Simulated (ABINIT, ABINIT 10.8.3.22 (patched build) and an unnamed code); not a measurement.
**Do two plane-wave codes agree on AlN (P6_3/mmc)?**

Wanted: a cross-check of GW on AlN (P6_3/mmc) between programs and kinds of potentials.

Method: LDA and many-body steps on it, plane waves, in ABINIT 10.8.3.22 (patched build) and the unnamed code.

## 1. The starting structure

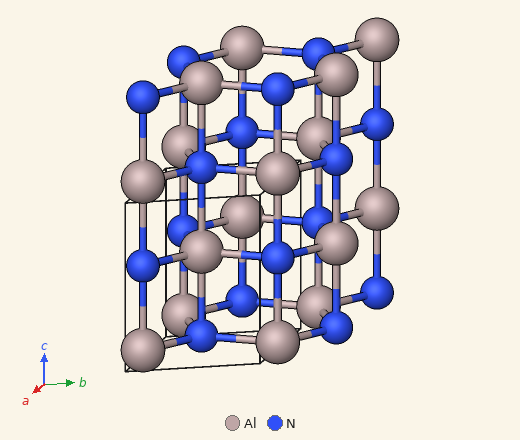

The starting structure, seen slightly off an axis (aluminium light grey, nitrogen blue). 2×2×2 cells are drawn.

Structure file:

```cif
data_structure
_symmetry_space_group_name_H-M 'P 1'
_symmetry_Int_Tables_number 1
_cell_length_a 3.3121
_cell_length_b 3.3121
_cell_length_c 4.1876
_cell_angle_alpha 90.000
_cell_angle_beta 90.000
_cell_angle_gamma 120.000
_cell_volume 39.78
loop_
_atom_site_label
_atom_site_type_symbol
_atom_site_fract_x
_atom_site_fract_y
_atom_site_fract_z
_atom_site_occupancy
Al1 Al 0.33333 0.66667 0.75000 1
Al2 Al 0.66667 0.33333 0.25000 1
N3 N 0.33333 0.66667 0.25000 1
N4 N 0.66667 0.33333 0.75000 1
```

The cell and positions are those that the Materials Project relaxed with its own functionals (PBE, PBE+U or r2SCAN), kept fixed. This is not the form that AlN usually takes at ambient conditions.

## 2. Empty states on the mesh, 3×3×2 mesh, 78 bands

This step: ABINIT 10.8.3.22 (patched build); DFT, LDA, plane waves, norm-conserving pseudopotentials.

The sums over transitions need many empty states on a uniform mesh; this step solves for them.

File run.abi:

```
acell 3*1.0 Angstrom
rprim 
  3.312115741816 -0.000000000004 0.000000000000
  -1.656057870905 2.868376372688 0.000000000000
  0.000000000000 0.000000000000 4.187563000000
ntypat 2
znucl 13 7
natom 4
typat 1 1 2 2
xred 
  0.333333333333 0.666666666667 0.750000000000
  0.666666666667 0.333333333333 0.250000000000
  0.333333333333 0.666666666667 0.250000000000
  0.666666666667 0.333333333333 0.750000000000
pp_dirpath "pseudos"
pseudos "Al.upf, N.upf"
ecut 36
ngkpt 3 3 2
nshiftk 1
shiftk 0 0 0
kptopt 1
chksymbreak 0
iscf -2
irdden 1
istwfk *1
nband 78
nbdbuf 6
tolwfr 1e-09
nstep 60
prtvol 0
indata_prefix "in"
outdata_prefix "out"
tmpdata_prefix "tmp"
```

Command:

```sh
$ abinit run.abi > log
```

Numbers of over 12 decimals in the logs are rounded to 6 here.

Output:

```text
.Version 10.8.3.22 of ABINIT. v10.8.2 released Aug 2026.

 Symmetries : space group P6_3/m m c (#194); Bravais hP (primitive hexag.)
[... echo of the input left out ...]
== DATASET  1 ==================================================================
-   mpi_nproc: 1, omp_nthreads: -1 (-1 if OMP is not activated)

--- !DatasetInfo
iteration_state: {dtset: 1, }
dimensions: {natom: 4, nkpt: 6, mband: 78, nsppol: 1, nspinor: 1, nspden: 1, mpw: 2794, }
cutoff_energies: {ecut:  36.0, pawecutdg:  -1.0, }
[...]
2.28615    2.35246    2.39215    2.39215    2.42326    2.45255    2.45255    2.45267
   2.48039    2.48039    2.53077    2.53077    2.64951    2.79562    2.79562    2.80153
   2.81409    2.81409    2.85553    2.93163    2.93289    2.95366
 prteigrs : prtvol=0 or 1, do not print more k-points.

== END DATASET(S) ==============================================================
================================================================================

 -outvars: echo values of variables after computation  --------
            nband          78
             nkpt           6
          spgroup         194
 [... the other variables as echoed above ...]

 Calculation completed.
```

It took 25 s on 1 MPI rank of Arm Neoverse V2, shared host; peak memory 0.08 GiB.

Numbers from this step:

| Item | Value |
| --- | --- |
| gap | 3.298 eV |
| k of the valence top | 0, 0, 0 |
| k of the conduction bottom | 0, 0, 0 |
| least direct gap | 3.298 eV |
| k points computed | 6 |
| lowest point of the top converged band, above the valence top | 62.0673 eV |

On this mesh the gap is 3.298 eV.

The density comes from a self-consistent run that is not shown.

## 3. Screening, 3×3×2 mesh, 34 bands, screening to 114.3 eV

The RPA dielectric matrix is built and inverted for each q.

This step: RPA screening on LDA, plane waves, norm-conserving pseudopotentials.

run.abi, as its differences from that of step 2:

```diff
@@ -22,10 +22,11 @@
 chksymbreak 0
-iscf -2
-irdden 1
 istwfk *1
-nband 78
-nbdbuf 6
-tolwfr 1e-09
-nstep 60
-prtvol 0
+occopt 1
+irdwfk 1
+optdriver 3
+nband 34
+ecuteps 4.2
+inclvkb 2
+awtr 1
+symchi 1
 indata_prefix "in"
```

Command:

```sh
$ abinit run.abi > log
```

Output:

```text
.Version 10.8.3.22 of ABINIT. v10.8.2 released Aug 2026.

 Symmetries : space group P6_3/m m c (#194); Bravais hP (primitive hexag.)
[... echo of the input left out ...]
== DATASET  1 ==================================================================
-   mpi_nproc: 1, omp_nthreads: -1 (-1 if OMP is not activated)

--- !DatasetInfo
iteration_state: {dtset: 1, }
dimensions: {natom: 4, nkpt: 6, mband: 34, nsppol: 1, nspinor: 1, nspden: 1, mpw: 2794, }
cutoff_energies: {ecut:  36.0, pawecutdg:  -1.0, }
electrons: {nelect:   1.60000000E+01, charge:   0.00000000E+00, occopt:   1.00000000E+00, tsmear:   1.00000000E-02, }

 SCREENING: Calculation of the susceptibility and dielectric matrices

 Based on a program developped by R.W. Godby, V. Olevano, G. Onida, and L. Reining.
 Incorporated in ABINIT by V. Olevano, G.-M. Rignanese, and M. Torrent.
.Using double precision arithmetic ; gwpc =  8

[... cell and pseudopotentials left out ...]
--------------------------------------------------------------------------------

 ==== K-mesh for the wavefunctions ====
 Number of points in the irreducible wedge :     6
[... list of points left out ...]
 Together with 24 symmetry operations and time-reversal symmetry
 yields    18 points in the full Brillouin Zone.

 ==== Q-mesh for the screening function ====
 Number of points in the irreducible wedge :     6
[... list of points left out ...]
 Together with 24 symmetry operations and time-reversal symmetry
 yields    18 points in the full Brillouin Zone.

 setmesh: FFT mesh size selected  =    20x   20x   30
          total number of points  =        12000

 vcoul_init : cutoff-mode = AUXILIARY_FUNCTION
 q-points for optical limit:   1
     1)      0.000010    0.000020    0.000030

- screening: taking advantage of time-reversal symmetry
- Maximum band index for partially occupied states nbvw = 8
- Remaining bands to be divided among processors   nbcw = 26
- Number of bands treated by each node ~26

 Number of electrons calculated from density =   16.0000; Expected =   16.0000
 average of density, n =  0.059596
 r_s =    1.5882
 omega_plasma =   23.5486 [eV]

 calculating chi0 at frequencies [eV] :
  1    0.000000E+00    0.000000E+00
  2    0.000000E+00    2.354864E+01

--------------------------------------------------------------------------------
  q-point number  1        q = ( 0.000000, 0.000000, 0.000000) [r.l.u.]
--------------------------------------------------------------------------------
[... chi0 elements left out ...]
 For q-point:  0.000010 0.000020 0.000030
  dielectric constant =   4.8949
  dielectric constant without local fields =   5.3405

  Average fulfillment of the sum rule on Im[epsilon] for q-point    1 :     42.78  [%]
[... wings left out ...]
  q-point number  2        q = ( 0.333333, 0.000000, 0.000000) [r.l.u.]
--------------------------------------------------------------------------------
[... chi0 elements left out ...]
  Average fulfillment of the sum rule on Im[epsilon] for q-point    2 :     59.39  [%]

 [... 4 further q-points ...]
```

The job ended after 4.6 s (1 MPI rank; peak memory 0.12 GiB).

Numbers from this step:

| Property | Result |
| --- | --- |
| ε∞ with local fields, on this mesh, along the program's q direction | 4.895 |
| the same without local fields | 5.340 |
| plasma frequency | 23.55 eV |
| plane waves in the screening matrix | 109 |

Local fields lower ε∞ by 8 %. On a Γ-centred mesh this coarse the value itself is usually too large, while a short band sum pulls it down.

## 4. ABINIT, norm-conserving, Godby-Needs plasmon pole

The self-energy is evaluated for the states that the input lists, and the levels follow from it, in one-shot runs by the linearised quasiparticle equation.

This step: G0W0 on LDA, plane waves, norm-conserving pseudopotentials.

run.abi, as its differences from that of step 3:

```diff
@@ -25,8 +25,15 @@
 irdwfk 1
-optdriver 3
+optdriver 4
 nband 34
+gwcalctyp 0
+ecutsigx 36
+symsigma 1
+nkptgw 1
+kptgw 
+  0.0000000000 0.0000000000 0.0000000000
+bdgw 
+  6 10
 ecuteps 4.2
-inclvkb 2
-awtr 1
-symchi 1
+irdscr 1
+ppmodel 1
 indata_prefix "in"
```

Command:

```sh
$ abinit run.abi > log
```

Output:

```text
.Version 10.8.3.22 of ABINIT. v10.8.2 released Aug 2026.

 Symmetries : space group P6_3/m m c (#194); Bravais hP (primitive hexag.)
[... echo of the input left out ...]
== DATASET  1 ==================================================================
-   mpi_nproc: 1, omp_nthreads: -1 (-1 if OMP is not activated)

--- !DatasetInfo
iteration_state: {dtset: 1, }
dimensions: {natom: 4, nkpt: 6, mband: 34, nsppol: 1, nspinor: 1, nspden: 1, mpw: 2794, }
cutoff_energies: {ecut:  36.0, pawecutdg:  -1.0, }
electrons: {nelect:   1.60000000E+01, charge:   0.00000000E+00, occopt:   1.00000000E+00, tsmear:   1.00000000E-02, }

 SIGMA: Calculation of the GW corrections

 Based on a program developped by R.W. Godby, V. Olevano, G. Onida, and L. Reining.
 Incorporated in ABINIT by V. Olevano, G.-M. Rignanese, and M. Torrent.
.Using double precision arithmetic ; gwpc =  8

[... cell and pseudopotentials left out ...]
--------------------------------------------------------------------------------

 ==== K-mesh for the wavefunctions ====
 Number of points in the irreducible wedge :     6
[... list of points left out ...]
 Together with 24 symmetry operations and time-reversal symmetry
 yields    18 points in the full Brillouin Zone.

 ==== Q-mesh for screening function ====
 Number of points in the irreducible wedge :     6
[... list of points left out ...]
 Together with 24 symmetry operations and time-reversal symmetry
 yields    18 points in the full Brillouin Zone.

 vcoul_init : cutoff-mode = AUXILIARY_FUNCTION
 q-points for optical limit:   1
     1)      0.000010    0.000020    0.000030
 setmesh: FFT mesh size selected  =    36x   36x   48
          total number of points  =        62208

 Number of electrons calculated from density =   16.0000; Expected =   16.0000
 average of density, n =  0.059596
 r_s =    1.5882
 omega_plasma =   23.5486 [eV]

 === KS Band Gaps ===
  >>>> For spin  1
   Minimum direct gap =   3.2978 [eV], located at k-point      :   0.0000  0.0000  0.0000
   Fundamental gap    =   3.2978 [eV], Top of valence bands at :   0.0000  0.0000  0.0000
                                       Bottom of conduction at :   0.0000  0.0000  0.0000
 SIGMA fundamental parameters:
 PLASMON POLE MODEL  1
 number of plane-waves for SigmaX                 2763
 number of plane-waves for SigmaC and W            109
 number of plane-waves for wavefunctions          2763
 number of bands                                    34
 number of independent spin polarizations            1
 number of spinorial components                      1
 number of k-points in IBZ                           6
 number of q-points in IBZ                           6
 number of symmetry operations                      24
 number of k-points in BZ                           18
 number of q-points in BZ                           18
 number of frequencies for dSigma/dE                 9
 frequency step for dSigma/dE [eV]                0.25
 number of omega for Sigma on real axis              0
 max omega for Sigma on real axis  [eV]           0.00
 zcut for avoiding poles [eV]                     0.10

 EPSILON^-1 parameters (SCR file):
 dimension of the eps^-1 matrix on file            109
 dimension of the eps^-1 matrix used               109
 number of plane-waves for wavefunctions          2763
 number of bands                                    34
 number of q-points in IBZ                           6
 number of frequencies                               2
 number of real frequencies                          1
 number of imag frequencies                          1

 matrix elements of self-energy operator (all in [eV])

 Perturbative Calculation

--- !SelfEnergy_ee
iteration_state: {dtset: 1, }
kpoint     : [   0.000,    0.000,    0.000, ]
spin       : 1
KS_gap     :    3.298
QP_gap     :    4.402
Delta_QP_KS:    1.104
data: !SigmaeeData |
     Band     E0 <VxcDFT>   SigX SigC(E0)      Z dSigC/dE  Sig(E)    E-E0       E
        6   5.877 -16.550 -20.610   3.846   0.796  -0.257 -16.720  -0.171   5.706
        7   5.877 -16.550 -20.610   3.846   0.796  -0.257 -16.720  -0.171   5.706
        8   7.479 -17.371 -20.916   3.674   0.799  -0.251 -17.268   0.103   7.582
        9  10.777 -12.544  -7.617  -3.457   0.821  -0.217 -11.337   1.207  11.984
       10  11.740 -10.531  -5.315  -3.698   0.834  -0.200  -9.265   1.265  13.005

== END DATASET(S) ==============================================================
================================================================================

 -outvars: echo values of variables after computation  --------
           etotal      0.0000000000E+00
            nband          34
             nkpt           6
          spgroup         194
 [... the other variables as echoed above ...]

 Calculation completed.
```

The job ended after 2.3 s (1 MPI rank; peak memory 0.13 GiB).

This step gave:

```yaml
g0w0_gap_on_the_points_computed: 4.402 eV
starting_gap_on_the_mesh: 3.298 eV
k_of_the_valence_top: 0, 0, 0
k_of_the_conduction_bottom: 0, 0, 0
z_at_the_valence_top: 0.799
z_at_the_conduction_bottom: 0.821
least_direct_g0w0_gap_on_the_computed_points: 4.402 eV
```

The gap on the mesh goes from 3.30 eV to 4.40 eV, a correction of +1.10 eV.

## 5. Screening, 3×3×2 mesh, 34 bands, screening to 114.3 eV

This step: RPA screening on LDA, plane waves, norm-conserving pseudopotentials.

run.abi, as its differences from that of step 4:

```diff
@@ -25,15 +25,14 @@
 irdwfk 1
-optdriver 4
+optdriver 3
 nband 34
-gwcalctyp 0
-ecutsigx 36
-symsigma 1
-nkptgw 1
-kptgw 
-  0.0000000000 0.0000000000 0.0000000000
-bdgw 
-  6 10
 ecuteps 4.2
-irdscr 1
-ppmodel 1
+inclvkb 2
+awtr 1
+symchi 1
+gwcalctyp 2
+nfreqre 16
+freqremax 40 eV
+nfreqim 8
+spmeth 1
+nomegasf 120
 indata_prefix "in"
```

Command:

```sh
$ abinit run.abi > log
```

Output:

```text
.Version 10.8.3.22 of ABINIT. v10.8.2 released Aug 2026.

 Symmetries : space group P6_3/m m c (#194); Bravais hP (primitive hexag.)
[... echo of the input left out ...]
== DATASET  1 ==================================================================
-   mpi_nproc: 1, omp_nthreads: -1 (-1 if OMP is not activated)

--- !DatasetInfo
iteration_state: {dtset: 1, }
dimensions: {natom: 4, nkpt: 6, mband: 34, nsppol: 1, nspinor: 1, nspden: 1, mpw: 2794, }
cutoff_energies: {ecut:  36.0, pawecutdg:  -1.0, }
electrons: {nelect:   1.60000000E+01, charge:   0.00000000E+00, occopt:   1.00000000E+00, tsmear:   1.00000000E-02, }

 SCREENING: Calculation of the susceptibility and dielectric matrices

 Based on a program developped by R.W. Godby, V. Olevano, G. Onida, and L. Reining.
 Incorporated in ABINIT by V. Olevano, G.-M. Rignanese, and M. Torrent.
.Using double precision arithmetic ; gwpc =  8

[... cell and pseudopotentials left out ...]
--------------------------------------------------------------------------------

 ==== K-mesh for the wavefunctions ====
 Number of points in the irreducible wedge :     6
[... list of points left out ...]
 Together with 24 symmetry operations and time-reversal symmetry
 yields    18 points in the full Brillouin Zone.

 ==== Q-mesh for the screening function ====
 Number of points in the irreducible wedge :     6
[... list of points left out ...]
 Together with 24 symmetry operations and time-reversal symmetry
 yields    18 points in the full Brillouin Zone.

 setmesh: FFT mesh size selected  =    20x   20x   30
          total number of points  =        12000

 vcoul_init : cutoff-mode = AUXILIARY_FUNCTION
 q-points for optical limit:   1
     1)      0.000010    0.000020    0.000030

- screening: taking advantage of time-reversal symmetry
- Maximum band index for partially occupied states nbvw = 8
- Remaining bands to be divided among processors   nbcw = 26
- Number of bands treated by each node ~26

 Number of electrons calculated from density =   16.0000; Expected =   16.0000
 average of density, n =  0.059596
 r_s =    1.5882
 omega_plasma =   23.5486 [eV]

 calculating chi0 at frequencies [eV] :
  1    0.000000E+00    0.000000E+00
  2    2.666667E+00    0.000000E+00
  3    5.333333E+00    0.000000E+00
[...]
23    0.000000E+00    5.997428E+01
 24    0.000000E+00    8.444444E+01

--------------------------------------------------------------------------------
  q-point number  1        q = ( 0.000000, 0.000000, 0.000000) [r.l.u.]
--------------------------------------------------------------------------------
[... chi0 elements left out ...]
  [... further frequencies ...]

 No. of calculated frequencies >  15, stop printing
 For q-point:  0.000010 0.000020 0.000030
  dielectric constant =   4.8988
  dielectric constant without local fields =   5.3449

  Average fulfillment of the sum rule on Im[epsilon] for q-point    1 :     42.78  [%]
[... wings left out ...]
  q-point number  2        q = ( 0.333333, 0.000000, 0.000000) [r.l.u.]
--------------------------------------------------------------------------------
[... chi0 elements left out ...]
  [... further frequencies ...]

 No. of calculated frequencies >  15, stop printing
  Average fulfillment of the sum rule on Im[epsilon] for q-point    2 :     59.39  [%]

 [... 4 further q-points ...]
```

Elapsed: 5.4 s, on 1 MPI rank; peak memory 0.14 GiB.

Numbers from this step:

```
ε∞ with local fields, on this mesh, along the program's q direction : 4.899
the same without local fields                                       : 5.345
plasma frequency                                                    : 23.55 eV
plane waves in the screening matrix                                 : 109
```

(Part 1 of 2 ends here.)

[Paths, hosts, dates, memory and timing lines, banners, echoed tables and standing remarks are left out of the program output.]

[Logs are printed without paths, hosts, clocks, repeated set-up lines and the standing remarks that a program may print on its own settings, such as how far it seeks lower states.]

[Runs of the session that timed out or met a known fault of the program may be left out.]

[Hosts, paths, dates, database ids (printed as entryN), source tags and the programs' standing remarks are cut or masked in the printed files.]

[G0W0 gaps are taken among the corrected bands and points alone; a level outside them can change the order at an edge.]

[Where the unnamed code stands beside ABINIT at settings called matched, ABINIT's density can come from a denser mesh and the files from another edition; pairs whose starting gaps differed by over 0.03 eV were left out, so agreement reads better than it is.]
